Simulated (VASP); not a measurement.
# Density of states of CrO₂ by spin

CrO₂ (space group P4₂/mnm, No. 136); a = 4.448 Å and c = 2.968 Å. An optB86b-vdW+U calculation with U = 4 eV on Cr d in VASP (8 × 8 × 11 k-points). The cell was relaxed with optB86b-vdW+U. Zero is the Fermi level. The minority spin is drawn downwards.

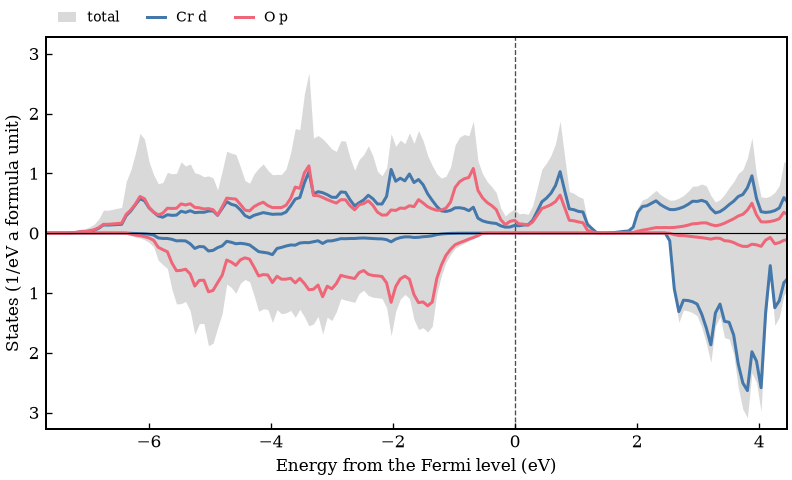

The majority spin holds 2.00 more electrons a formula unit than the minority spin, so the spin moment is 2.00 μB. Only the majority spin has states at the Fermi level. The minority spin has a gap there, from about −0.5 to 2.5 eV, which makes this computed state a half-metal. Of the few simple magnetic orders tried, parallel moments have the lowest energy. The curves by orbital count only what lies inside spheres round the atoms.

The run (VASP, SCF and DOS, optB86b-vdW+U, spin-polarised, CrO2, 6 atoms, k-mesh 8×8×11, cutoff 520 eV) took 75 s on 8 MPI ranks of Intel Xeon 6975P-C (Granite Rapids), shared host.
